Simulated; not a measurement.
# CH₄BFN₂: reading failed and doubtful runs

Aim: try 3 inputs for CH₄BFN₂ as typed, read how each ends, and find what has to change.

Program: an electronic-structure code, Gaussian basis. Level of theory: the settings change from run to run. These are calculated values, not measurements.

## Step 1: The relaxed structure

The structure was relaxed beforehand with PBE0-D4 in a triple-zeta def2 set.

9 atoms, charge 0, spin multiplicity 1.

Atoms are counted from 1 here; the program's logs count them from 0.

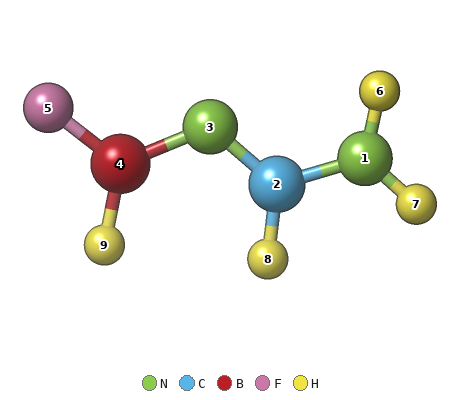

The structure; nitrogen green, carbon blue, boron red, fluorine pink, hydrogen yellow; atoms are numbered from 1 in the order of the file.

## Step 2: Attempt 1

File in.yaml:

```yaml
crystal:
  periodic: [false, false, false]
  atoms:
    - {symbol: N, position_ang: [-1.416980, 0.099452, 1.060575]}
    - {symbol: C, position_ang: [-0.361844, -0.217444, 0.304391]}
    - {symbol: N, position_ang: [0.329772, 0.660779, -0.321627]}
    - {symbol: B, position_ang: [1.420390, 0.182394, -1.087820]}
    - {symbol: F, position_ang: [2.181346, 1.044078, -1.755638]}
    - {symbol: H, position_ang: [-1.680875, 1.067551, 1.141775]}
    - {symbol: H, position_ang: [-1.947228, -0.600872, 1.544083]}
    - {symbol: H, position_ang: [-0.150896, -1.296786, 0.275944]}
    - {symbol: H, position_ang: [1.714816, -0.985453, -1.178682]}
basis:
  gaussian: {orbitals: STO-3G}
magnetization: {spin_polarized: true, initial_magnetization: 2}
hamiltonian: {xc: {name: HF}}
correlation: {method: mp2, frozen_orbitals: {N: 0}}
```

Run with:

```console
$ dft run in.yaml --threads 2 --pin off --events-out ev --progress --plain --max-ram 4352MiB
```

The program printed:

```text
Functional definition: HF
  name "HF"
  cite "Fock, Z. Phys. 61, 126 (1930) doi:10.1007/BF01340294"
  parent pbe
  exchange = exact_x
  correlation = 0
Error: "frozen_orbitals" has no count for C
```

It took 0.05 s on 2 threads of Arm Neoverse V1, shared host.

What is wrong: The program refused the input. Frozen orbitals are typed for one element alone, and the program wants a count for each. It also asks for charge 0 and multiplicity 3, another species or state than the molecule above. To mend it, leave frozen_orbitals out, or give every element a count that its core really has, and set charge and spin to those of the species named.

## Step 3: Attempt 2

File in.yaml:

```yaml
crystal:
  periodic: [false, false, false]
  atoms:
    - {symbol: N, position_ang: [-2.741107, 0.219706, 1.910654]}
    - {symbol: C, position_ang: [-0.687471, -0.326040, 0.482429]}
    - {symbol: N, position_ang: [0.625596, 0.890536, -0.575631]}
    - {symbol: B, position_ang: [2.611791, 0.608465, -1.880196]}
    - {symbol: F, position_ang: [4.386438, 1.945762, -3.413174]}
    - {symbol: H, position_ang: [-3.308413, 2.032320, 2.260847]}
    - {symbol: H, position_ang: [-3.643148, -1.018702, 2.643842]}
    - {symbol: H, position_ang: [-0.458279, -2.390675, 0.624900]}
    - {symbol: H, position_ang: [3.362626, -2.025707, -2.253658]}
basis:
  gaussian: {orbitals: aug-cc-pVTZ}
hamiltonian: {xc: {name: RPBE}}
output: {forces: true}
```

Same command.

The program printed, shortened:

```text
Functional definition: RPBE
  name "RPBE"
  cite "Hammer, Hansen & Nørskov, Phys. Rev. B 59, 7413 (1999) doi:10.1103/PhysRevB.59.7413"
  cite "Perdew, Burke & Ernzerhof, Phys. Rev. Lett. 77, 3865 (1996) doi:10.1103/PhysRevLett.77.3865"
[...]
1304 factors; their error is unknown
[...]
mean field -7447.47930175 eV, -273.6898162566 hartree, gradient 1.7e-5 eV, S^2 0.000000; 10 other end points of the search recorded, 0 dependent functions left out
[...]
reference -7447.47940204 eV, -273.6898199421 hartree; 19, 19 occupied and 303, 303 virtual orbitals, 1304 factors
Total energy: -7447.47940204 eV, -273.6898199421 hartree
Atom 0 at    -2.741107     0.219706     1.910654 Å, force    -1.869392    -0.188902     1.447536 eV/Å
Atom 1 at    -0.687471    -0.326040     0.482429 Å, force     2.876262     0.727077    -1.850693 eV/Å
Atom 2 at     0.625596     0.890536    -0.575631 Å, force    -1.850073    -2.927929     1.370230 eV/Å
Atom 3 at     2.611791     0.608465    -1.880196 Å, force    -0.209994    -0.100236     0.166032 eV/Å
Atom 4 at     4.386438     1.945762    -3.413174 Å, force    -1.050187    -0.753116     0.910540 eV/Å
Atom 5 at    -3.308413     2.032320     2.260847 Å, force     0.635589    -3.024225    -0.327680 eV/Å
Atom 6 at    -3.643148    -1.018702     2.643842 Å, force     1.813531     3.118122    -1.512422 eV/Å
Atom 7 at    -0.458279    -2.390675     0.624900 Å, force    -0.117127     2.312554    -0.270825 eV/Å
Atom 8 at     3.362626    -2.025707    -2.253658 Å, force    -0.228607     0.836656     0.067282 eV/Å
Dipole moment:    -1.168195    -0.706953     0.971702 e Å
```

It took 46 s on 2 threads of Arm Neoverse V1, shared host; peak memory 0.86 GiB.

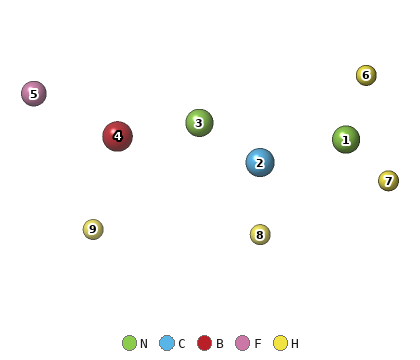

The geometry of this input.

Diagnosis: The run converged, but a converged run isn't a right one. The coordinates are in bohr but typed as ångström. The shortest distance is 1.70 Å (N1–H7), against 1.00 Å in the relaxed molecule. Its energy is no property of the relaxed molecule. Fix: take the coordinates from the file in ångström.

## Step 4: Attempt 3

File in.yaml:

```yaml
crystal:
  periodic: [false, false, false]
  atoms:
    - {symbol: N, position_ang: [-1.416980, 0.099452, 1.060575]}
    - {symbol: C, position_ang: [-0.361844, -0.217444, 0.304391]}
    - {symbol: N, position_ang: [0.329772, 0.660779, -0.321627]}
    - {symbol: B, position_ang: [1.420390, 0.182394, -1.087820]}
    - {symbol: F, position_ang: [2.181346, 1.044078, -1.755638]}
    - {symbol: H, position_ang: [-1.680875, 1.067551, 1.141775]}
    - {symbol: H, position_ang: [-1.947228, -0.600872, 1.544083]}
    - {symbol: H, position_ang: [-0.150896, -1.296786, 0.275944]}
    - {symbol: H, position_ang: [1.714816, -0.985453, -1.178682]}
basis:
  gaussian: {orbitals: def2-mTZVPP}
magnetization: {spin_polarized: true, initial_magnetization: 0}
hamiltonian: {xc: {name: HSE06}, dispersion: d4}
accuracy: high
outputs: {forces: true}
```

Launched as before.

The program printed:

```text
Error: YAML parse error: error: line 18 column 1: unknown field `outputs`, expected one of crystal, accuracy, basis, kpoints, hamiltonian, magnetization, projection, total_charge, correlation, batch, efield, external_charges, scf, relax, neb, saddle, md, ramp, phonons, dielectric, real_time, elastic, magnetic_configurations, gw, evaluate, workflow, output, checkpoint, execution
  --> <input>:18:1
   |
16 | hamiltonian: {xc: {name: HSE06}, dispersion: d4}
17 | accuracy: high
18 | outputs: {forces: true}
   | ^ unknown field `outputs`, expected one of crystal, accuracy, basis, kpoints, hamiltonian, magnetization, projection, total_charge, correlation, batch, efield, external_charges, scf, relax, neb, saddle, md, ramp, phonons, dielectric, real_time, elastic, magnetic_configurations, gw, evaluate, workflow, output, checkpoint, execution
```

It took 0.05 s on 2 threads of Arm Neoverse V1, shared host.

**Diagnosis.** Refused before any calculation. The input holds a key that doesn't belong there. Cure: remove the key, or spell it as the input reference has it.

## Step 5: How the tries ended

| attempt | level | ended | cause | time |
| --- | --- | --- | --- | --- |
| 1 | MP2/STO-3G | refused | frozen orbitals are typed for one element alone, and the program wants a count for each | 0.05 s |
| 2 | RPBE/aug-cc-pVTZ | converged | the coordinates are in bohr but typed as ångström | 46 s |
| 3 | HSE06/def2-mTZVPP | refused | the input holds a key that doesn't belong there | 0.05 s |

**Reading.** 2 refused, 1 converged. A refusal costs next to no computing time. The dangerous case is the input that converges on a wrong geometry, charge, spin, basis or grid: often only a look at the input shows it.
